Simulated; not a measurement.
## Electronic structure of PbF2 in real space

The calculation's input:

```
crystal:
  lattice:
    - [0.0, 3.207438, 3.088644]
    - [3.207438, 0.0, 3.088644]
    - [3.207438, 3.207438, 0.0]
  atoms:
    - { symbol: Pb, position: [0.0, 0.0, 0.0] }
    - { symbol: F, position: [0.25, 0.25, 0.25] }
    - { symbol: F, position: [0.75, 0.75, 0.75] }
basis:
  ecutwfc: 420
kpoints:
  mp_grid: { grid: [8, 8, 8] }
hamiltonian:
  xc: pbe
scf:
  occupations: { method: gaussian, width: 0.05 }
output:
  forces: true
  stress: true
  eigenvalues: true
  write_density: true
  write_potential: true
  elf: true
  volumetric_format: npy
```

Launched as:

```sh
dft run input.yaml --threads 1 --pin off --max-ram 2560MiB --backend cpu --events-out ev --progress --plain --runs-dir out
```

Below, planes, directions and counts refer to the conventional cell (a = 4.54 Å, b = 4.54 Å, c = 6.18 Å, α = 90.00°, β = 90.00°, γ = 90.00°).

Space group I4/mmm; changed on purpose from its base cell (strain +0.080 along x and y, +0.040 along z, atoms carried along); computed pressure about −7 GPa in this cell.

The calculation used DFT PBE, scalar-relativistic, plane waves, PAW.

In a PAW calculation such maps are meaningful between the atoms, not at the nuclei.

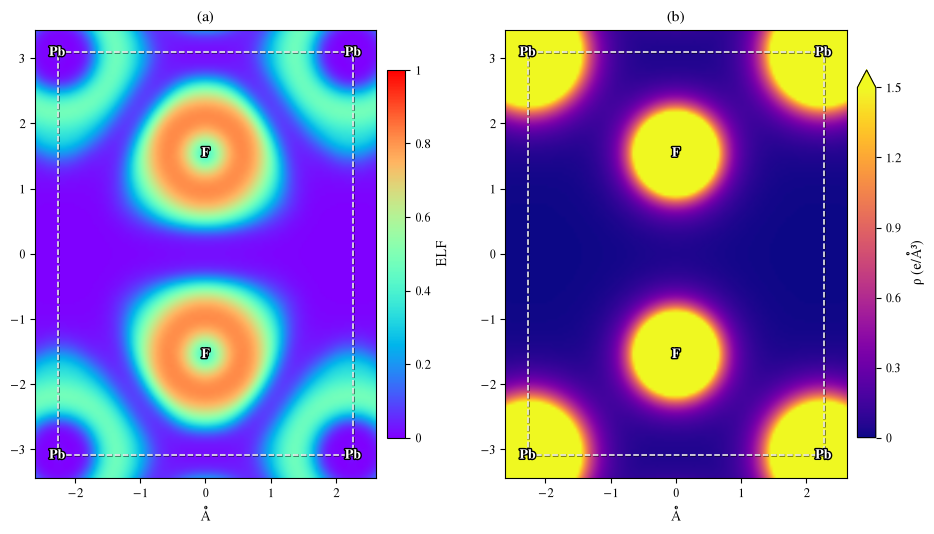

Figure 1. (a) ELF; (b) valence electron density on the (010) plane of the conventional cell.

> What do the fields say about this system?

The section cuts through Pb and F sites. Pb–F (2.74 Å): ρ at the midpoint is about 0.17 e/Å³; the ELF is about 0.10 at the midpoint; no localised pair shows between them. The density dies away to nearly zero in the voids.

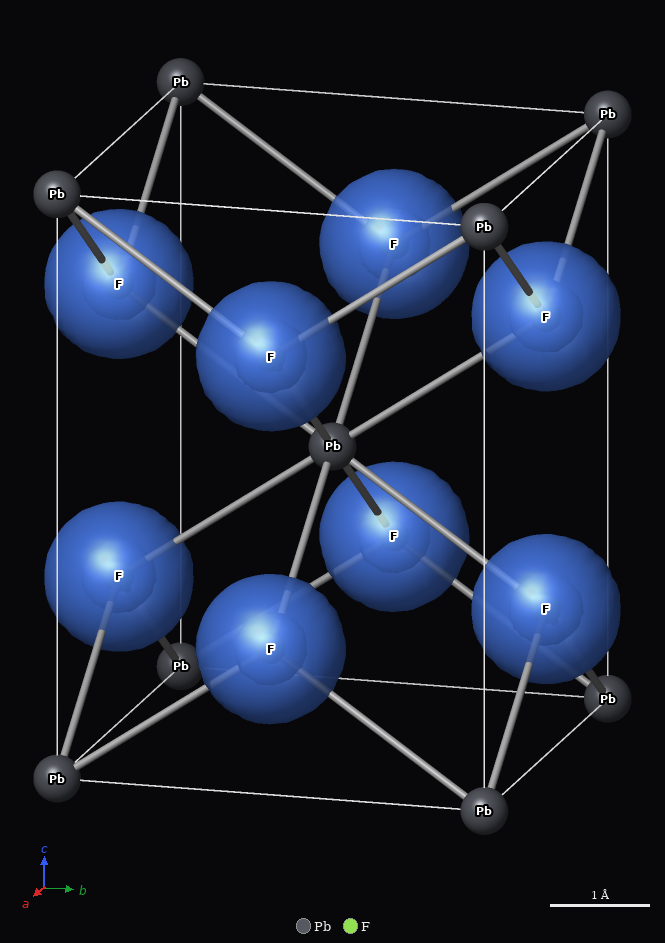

Figure 2. Isosurface of the electron localisation function at 0.75 (blue), seen slightly off an axis. Core shells and regions of very low density are left out. Sticks mark near contacts.

> Describe the localisation domains.

The surface consists of four regions wrapped around F (the valence shell of each), counted in one cell of 6 atoms. Any copies at cell faces, edges or corners count once.

> Metal or insulator at this level of theory?

It is gapped, with a Kohn–Sham gap of 4.2 eV on the k-point mesh (the band edges may lie off the mesh, which would make the gap smaller).

Timing: the PBE single point behind this (3 atoms in its input) took 4.9 s of wall time on one thread of Arm Neoverse V1, with a peak memory of 0.34 GiB. The host was shared, so the time is rough. The program was a development build.
